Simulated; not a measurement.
**Sensitivity of the G0W0 gap of GaN (P6_3mc)**

Aim: change settings of a G0W0 run on GaN (P6_3mc) and see what moves.

Program: an electronic-structure code. Level of theory: G0W0 on PBE, plane waves, norm-conserving pseudopotentials. Results are calculated unless marked as measured.

The database entry behind the starting cell has ideal inner coordinates that were not refined, so it need not match the best structure at ambient conditions.

**1. The structure**

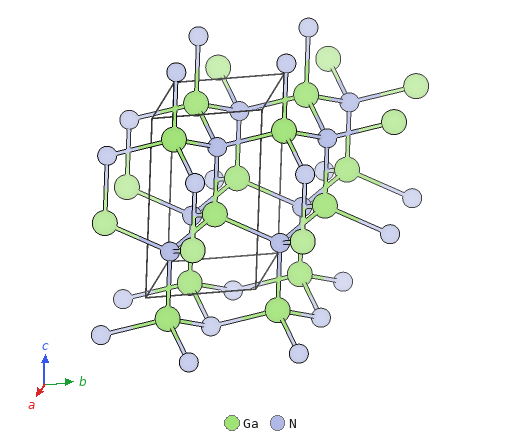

The starting structure, seen slightly off an axis (gallium green, nitrogen light blue). 2×2×1 cells are drawn. Some periodic images of atoms are drawn too.

Structure file:

```cif
data_structure
_symmetry_space_group_name_H-M 'P6_3mc'
_symmetry_Int_Tables_number 186
_cell_length_a 3.1900
_cell_length_b 3.1900
_cell_length_c 5.1890
_cell_angle_alpha 90.000
_cell_angle_beta 90.000
_cell_angle_gamma 120.000
_cell_volume 45.73
loop_
_atom_site_label
_atom_site_type_symbol
_atom_site_symmetry_multiplicity
_atom_site_Wyckoff_symbol
_atom_site_fract_x
_atom_site_fract_y
_atom_site_fract_z
_atom_site_occupancy
Ga1 Ga 2 b 0.66667 0.33333 0.00000 1
N1 N 2 b 0.66667 0.33333 0.37500 1
```

The cell and positions come from the Crystallography Open Database and are kept as given unless a step says otherwise.

**2. The base run: 6×6×4 mesh, 103 empty bands, screening to 100 eV, norm-conserving files**

G0W0 replaces the xc potential by the self-energy, built once from these orbitals. Only a window of levels is corrected, while the sums run over the empty bands that the input names. This step takes norm-conserving files.

File input.yaml:

```yaml
crystal:
  lattice:
    - [3.19, 0.0, 0.0]
    - [-1.595, 2.7626210381, 0.0]
    - [0.0, 0.0, 5.189]
  atoms:
    - { symbol: Ga, position: [0.6666666667, 0.3333333333, 0.0] }
    - { symbol: Ga, position: [0.3333333333, 0.6666666667, 0.5] }
    - { symbol: "N", position: [0.6666666667, 0.3333333333, 0.375] }
    - { symbol: "N", position: [0.3333333333, 0.6666666667, 0.875] }
kpoints:
  mp_grid: { grid: [6, 6, 4] }
hamiltonian:
  xc: pbe
  pseudopotentials: { kind: nc }
scf:
  occupations: { method: fixed }
gw:
  n_empty_bands: 103
  ecut_chi: 100
  qp_bands: [v2, c2]
  qp_kpoints: band_edges
  screening: { model: contour_deformation }
```

On the command line:

```console
dft run input.yaml --threads 3 --pin off --max-ram 92160MiB --backend cuda --events-out ev --progress --plain --runs-dir out --devices 1 --max-vram 13GiB
```

Numbers of over 12 decimals in the logs are rounded to 6 here.

Output:

```text
GPUs: using 1 of 1 available (devices: 1).
Engine: dft, x86_64-unknown-linux-gnu
Pseudopotentials: kind: nc
Pseudopotential: Ga, nc, valence charge 13, recommended cutoff 1088.45545 eV (normal), Ga.nc.paw
Pseudopotential: N, nc, valence charge 5, recommended cutoff 1240 eV (normal), N.nc.paw
Functional definition: PBE
  parameter kappa = 0.804
  parameter beta = 0.066725
  exchange = pbe_x(kappa = kappa, mu = beta*pi^2/3)
  correlation = pbe_c(beta = beta)
device memory: the entry about to start is reckoned to put 1.4 GiB on a device that reports 40.5 GiB free (of which the cap on the GPU budget leaves the run 13.0 GiB)
GPU FFT provider: cuFFT
GPU libraries: cuBLAS 13.8.2, cuFFT 12.4.0, cuSOLVER 12.3.4
Crystal: 4 atoms, lattice volume = 45.729 Å³
Basis set: ecut = 1240 eV, 4559 PW (Γ)
Bands: 22, of which v1, the nominal top of the filled ones, is band 18 counted from 1 (17 counted from 0)
Symmetry: 12 space group operations
Space group: P63mc (ITA 186), of the structure as read, at distance tolerance 3.6e-5 Å
k-points: 21 of 144 (time reversal used)
Non-local potential: Ga, projectors of the file, l = 0: 2, l = 1: 2, l = 2: 2
Non-local potential: N, projectors of the file, l = 0: 2, l = 1: 2
Initial density: superposition of atomic densities (chi_scale 0.1, normalization cell, long waves kept (reshape's long-wave potential 0.00 eV rms))
Initial wavefunctions: pseudopotential atomic-orbital guess
GPU buffer pool allocated for 96000 grid points (all kernels)
GPU transforms: local potential and band sums: pruned to the plane-wave sphere, on 40×40×60
Functional: x = pbe(κ = 0.804, μ = 0.219515), c = pbe(β = 0.066725)
SCF iter   1: F=—  HF=-4753.806029 eV  |F-HF|=—  |Δ(HF+E_count)|=         —  Δρ=9.26e-2  dr2=4.31e0  ethr=3.10e-3  ⟨swp⟩=4.9  Hψ=1972  notcnv=0  defer=39
preconditioner: auto → Resta (q_TF=auto, 2.622 Å⁻¹)  ε∞=4.8  [insulator: Δε(μ)=2.618 eV  Ē_g=16.792 eV  n_scr=22 (ndim 8)  ℏωp=32.9 eV  f_vac=0.000  ε∞_Penn≈4.8]
SCF iter   2: F=—  HF=-4752.726199 eV  |F-HF|=—  |Δ(HF+E_count)|=    1.08e0  Δρ=3.44e-2  dr2=3.97e-1  ethr=3.10e-3  ⟨swp⟩=2.4  Hψ=1076  notcnv=0  defer=37
SCF iter   3: F=—  HF=-4752.680307 eV  |F-HF|=—  |Δ(HF+E_count)|=   4.59e-2  Δρ=1.65e-2  dr2=9.92e-2  ethr=1.10e-3  ⟨swp⟩=1.7  Hψ=655  notcnv=0  defer=40
SCF iter   4: F=—  HF=-4752.680235 eV  |F-HF|=—  |Δ(HF+E_count)|=   7.26e-5  Δρ=2.24e-3  dr2=1.64e-3  ethr=2.75e-4  ⟨swp⟩=3.0  Hψ=884  notcnv=0  defer=40
SCF iter   5: F=—  HF=-4752.682184 eV  |F-HF|=—  |Δ(HF+E_count)|=   1.95e-3  Δρ=4.51e-4  dr2=8.72e-5  ethr=4.55e-6  ⟨swp⟩=2.0  Hψ=734  notcnv=0  defer=40
SCF iter   6: F=—  HF=-4752.682346 eV  |F-HF|=—  |Δ(HF+E_count)|=   1.61e-4  Δρ=9.31e-5  dr2=2.12e-6  ethr=2.42e-7  ⟨swp⟩=2.4  Hψ=842  notcnv=0  defer=40
[...]
--- Per-component energies (eV) ---
  E_band       = 21.681122
  E_kinetic    = 3830.383056
  E_local      = -3580.727233  (includes V_loc(G=0)·N_el)
  E_nonlocal   = -1686.172672
  E_hartree    = 1192.668110
  E_xc         = -1336.325063
  E_vxc        = -927.139251  (∫ρ·V_xc dr)
  E_ewald      = -3172.508547
  E_smearing   = -0.000000  (= −TS)
  E_closure    = -0.000000  (closes the sum)
  Σ components = -4752.682349   (vs F -4752.682349, Δ=0.00e0)
--- Band table (eV; the first three rows and the last of 21) ---
  k-point 0: bands = [... 14 lower, 9.5946, 10.5739, 10.6379, 10.6379, 12.5471, 14.8892, 19.8304, 20.5105]
  k-point 1: bands = [... 14 lower, 9.7406, 9.7406, 10.4784, 10.4784, 13.7415, 14.9944, 19.4416, 20.1937]
  k-point 2: bands = [... 14 lower, 10.1028, 10.1028, 10.1028, 10.1028, 14.8772, 14.8772, 19.1206, 19.1206]
  k-point 20: bands = [... 14 lower, 6.4664, 6.4664, 9.1475, 9.1475, 17.0570, 17.0570, 17.9400, 17.9400]
--- G₀W₀: contour deformation, 6 samples at zero and on the imaginary axis and 2 off it, 144 q-points, 103 empty bands' worth ---
  eigenvalues of the whole cell's RPA ε∞ on this k-mesh (on a slab, of 1 + 4πα/V) = 5.9722, 6.0145, 6.0145; static W/v taken at q = 0 is 0.166593
  bands read: the sum over 121 bands ends inside a degenerate multiplet in 8 slots, whose members it reads at an even weight; the widest, k=2: bands 121 to 124 (counted from 1) at 1/4 each
  gw.qp_kpoints: band_edges: 15 of 21 stored k-points solved, in 1 pass; an edge of the gap read off the rows below is read off those points alone
    valence top: of the k-points left out ik 12 came nearest to being solved in a further pass, in band 18 (counted from 1, as in the quasiparticle table): it holds the edge there only if its correction is more favourable than any solved in that band by at least 0.923 eV; those differ by 0.323 eV
    conduction bottom: of the k-points left out ik 12 came nearest to being solved in a further pass, in band 19 (counted from 1, as in the quasiparticle table): it holds the edge there only if its correction is more favourable than any solved in that band by at least 2.586 eV; those differ by 0.636 eV
    ik  band        ε_KS         Σx   Σc(E_QP)       V_xc       Z   E_QP_lin       E_QP  E_QP is
     0    17     10.6379   -23.8424     3.2109   -20.2026  0.7722    10.2065    10.2089  root
     0    18     10.6379   -23.8424     3.2109   -20.2026  0.7722    10.2065    10.2089  root
     0    19     12.5471   -11.5121    -3.5427   -15.7586  0.8063    13.2565    13.2510  root
     0    20     14.8892   -10.1723    -4.3080   -15.2949  0.8113    15.7130    15.7039  root
     1    17     10.4784   -23.7060     3.2541   -20.0024  0.7718    10.0262    10.0289  root
     1    18     10.4784   -23.7060     3.2541   -20.0024  0.7718    10.0262    10.0289  root
     1    19     13.7415   -12.1806    -3.5255   -16.4787  0.7971    14.5215    14.5141  root
     1    20     14.9944   -10.1531    -4.3283   -15.3132  0.8083    15.8359    15.8261  root
[...]
20    17      9.1475   -22.2543     3.4833   -18.2158  0.7666     8.5874     8.5922  root
    20    18      9.1475   -22.2543     3.4833   -18.2158  0.7666     8.5874     8.5922  root
    20    19     17.0570    -9.5349    -4.6629   -14.9850  0.8057    17.8542    17.8441  root
    20    20     17.0570    -9.5349    -4.6629   -14.9850  0.8057    17.8542    17.8441  root
[key lines of the parts left out:]
SCF converged after 8 iterations
Free energy (F): -4752.682349 eV
Fermi energy:    10.637853 eV
```

Run time: 26 s. Hardware: 1 × NVIDIA H100 80GB HBM3 (shared by 6 runs) with 3 threads of AMD EPYC 7R13 (Zen 3), shared host; peak memory 1.3 GiB; 29 s of CPU time.

This step gave:

| Quantity | Value |
| --- | --- |
| bands summed | 121 |
| RPA ε∞ on this mesh (eigenvalues) | 5.972, 6.014, 6.014 |
| plane waves in the screening matrix | 99 |
| q-points in the mesh | 144 |
| G0W0 gap on the mesh | 3.042 eV |
| k of the valence top | 0, 0, 0 |
| k of the conduction bottom | 0, 0, 0 |
| starting gap on the mesh | 1.909 eV |
| Z at the valence top | 0.7722 |
| Z at the conduction bottom | 0.8063 |
| least direct G0W0 gap on the computed points | 3.042 eV |

The gap on the mesh goes from 1.91 eV to 3.04 eV, a correction of +1.13 eV. Between the two edge states, bare exchange in place of the xc potential would open the gap by 7.89 eV, and correlation takes back 6.75 eV.

**3. Variant: static remainder**

input.yaml: that of step 2 with these lines changed.

```diff
@@ -18,3 +18,3 @@
 gw:
-  n_empty_bands: 103
+  n_empty_bands: 48
   ecut_chi: 100
@@ -23 +23,2 @@
   screening: { model: contour_deformation }
+  static_remainder: true
```

Output:

```text
Warning: gw takes pair_densities: pseudo, which can misplace gaps by tens of per cent, since gw.static_remainder lacks the terms of the atoms
GPUs: using 1 of 1 available (devices: 1).
[...]
GPU FFT provider: cuFFT
GPU libraries: cuBLAS 13.8.2, cuFFT 12.4.0, cuSOLVER 12.3.4
Crystal: 4 atoms, lattice volume = 45.729 Å³
Basis set: ecut = 1240 eV, 4559 PW (Γ)
Bands: 22, of which v1, the nominal top of the filled ones, is band 18 counted from 1 (17 counted from 0)
[... 1 set-up line as in the run before ...]
[...]
k-points: 21 of 144 (time reversal used)
[...]
GPU buffer pool allocated for 96000 grid points (all kernels)
[...]
SCF iter   1: F=—  HF=-4753.806029 eV  |F-HF|=—  |Δ(HF+E_count)|=         —  Δρ=9.26e-2  dr2=4.31e0  ethr=3.10e-3  ⟨swp⟩=4.9  Hψ=1972  notcnv=0  defer=39
[...]
SCF iter   8: F=-4752.682349 eV  HF=-4752.682349 eV  |F-HF|=3.84e-9  |Δ(HF+E_count)|=   7.26e-8  Δρ=3.50e-6  dr2=4.31e-9  ethr=2.78e-10  ⟨swp⟩=5.6  Hψ=1599  notcnv=0
SCF 1 converged in 8 iterations: F = -4752.682349 eV  dr2 = 4.31e-9
[...]
NSCF: frozen V_eff on 21 k-points, pencils in batches of 32, up to order 88
[...]
NSCF: frozen V_eff on 21 k-points
G₀W₀ screening: q 1/21
[... further progress lines ...]
SCF converged after 8 iterations
Free energy (F): -4752.682349 eV
[...]
Internal energy: -4752.682349 eV  (E = F + TS)
E sigma→0 (E₀):  -4752.682349 eV
Fermi energy:    10.637853 eV
[...]
--- Band table (eV; the first three rows and the last of 21) ---
  k-point 0: bands = [... 14 lower, 9.5946, 10.5739, 10.6379, 10.6379, 12.5471, 14.8892, 19.8304, 20.5105]
  k-point 1: bands = [... 14 lower, 9.7406, 9.7406, 10.4784, 10.4784, 13.7415, 14.9944, 19.4416, 20.1937]
  k-point 2: bands = [... 14 lower, 10.1028, 10.1028, 10.1028, 10.1028, 14.8772, 14.8772, 19.1206, 19.1206]
  k-point 20: bands = [... 14 lower, 6.4664, 6.4664, 9.1475, 9.1475, 17.0570, 17.0570, 17.9400, 17.9400]
[...]
static-remainder magnitude (band-truncation diagnostic): 1.1830 eV
[...]
0    17     10.6379   -21.3175     2.6781   -18.3863  0.7742    10.3839    10.3847  root
     0    18     10.6379   -21.3175     2.6781   -18.3863  0.7742    10.3839    10.3847  root
     0    19     12.5471   -10.0225    -3.6835   -13.9239  0.8052    12.7655    12.7650  root
     0    20     14.8892    -8.6759    -4.4053   -13.3910  0.8105    15.2000    15.1989  root
     1    17     10.4784   -21.2826     2.7543   -18.2269  0.7737    10.1759    10.1771  root
     1    18     10.4784   -21.2826     2.7543   -18.2269  0.7737    10.1759    10.1771  root
     1    19     13.7415   -10.7710    -3.7190   -14.8422  0.7968    14.0950    14.0937  root
     1    20     14.9944    -8.7816    -4.4115   -13.4992  0.8075    15.3016    15.3005  root
[...]
20    17      9.1475   -20.8542     3.2669   -16.9309  0.7675     8.4842     8.4910  root
    20    18      9.1475   -20.8542     3.2669   -16.9309  0.7675     8.4842     8.4910  root
    20    19     17.0570    -7.8838    -4.7519   -13.0286  0.8058    17.4521    17.4499  root
    20    20     17.0570    -7.8838    -4.7519   -13.0286  0.8058    17.4521    17.4499  root
```

Elapsed: 13 s, on 1 × NVIDIA H100 80GB HBM3 (shared by 6 runs) with 3 threads; peak memory 1.1 GiB.

Against the base:

| setting | base | variant |
| --- | --- | --- |
| empty bands | 103 | 48 |
| static remainder | - | true |

```csv
quantity,variant,base
starting gap on the mesh,1.909,1.909
G0W0 gap on the mesh,2.380,3.042
least direct G0W0 gap on the computed points,2.380,3.042
Z at the valence top,0.774,0.772
Z at the conduction bottom,0.805,0.806
```

**4. What came out**

```
base             : 3.04 eV, 26 s
static remainder : 2.38 eV, 13 s
```

Static remainder: the gap moves by −0.66 eV and the time by a factor of 0.49; such settings are too crude to quote. The variant differs from the base in empty bands and static remainder together, so the change can't be laid to one of them. This option needs pseudo pair densities, which the log warns can misplace gaps. All runs here use a coarse mesh and modest cutoffs; they test settings and are not final values. The many-body steps are scalar-relativistic: spin-orbit coupling is not in them.

[Paths, hosts, dates, memory and timing lines, banners, echoed tables and standing remarks are left out of the program output.]

[Logs are printed without paths, hosts, clocks, repeated set-up lines and the standing remarks that a program may print on its own settings, such as how far it seeks lower states.]

[Runs of the session that timed out or met a known fault of the program may be left out.]

[Cells called generated may have been cut or substituted from an entry of the Crystallography Open Database or the Materials Project.]

[Hosts, paths, dates, database ids (printed as entryN), source tags and the programs' standing remarks are cut or masked in the printed files.]
